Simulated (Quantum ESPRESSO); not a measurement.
# Atoms in LiScMo₃O₈

LiScMo₃O₈, trigonal, space group P3m1 (No. 156); a = 5.712 Å and c = 4.961 Å. The picture shows the structure after relaxing cell and atoms with vdW-DF in Quantum ESPRESSO.

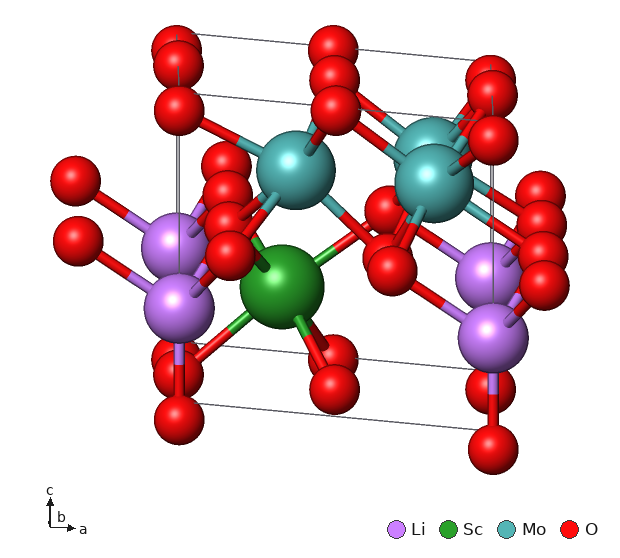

Thin lines mark the conventional cell. Atoms beyond the cell are drawn where they complete the neighbours of those inside.

**How many O atoms surround each Li, and how far away?** Four O, one at 1.79 Å and three at 1.93 Å.

**By how many O atoms is Sc surrounded, and in which shape?** Six O, at the corners of an octahedron, 2.09–2.16 Å away.

**By how many O atoms is Mo surrounded, and in which shape?** Six O, at the corners of a distorted octahedron, 1.97–2.08 Å away.

The run (Quantum ESPRESSO's pw.x, cell relaxation, vdW-DF-cx, LiScMo3O8, 13 atoms, k-mesh 6×6×6, cutoff 612.3 eV) took 18 min on 4 MPI ranks of Arm Neoverse V2, shared host.

[This study's Quantum ESPRESSO runs used version 7.5.]
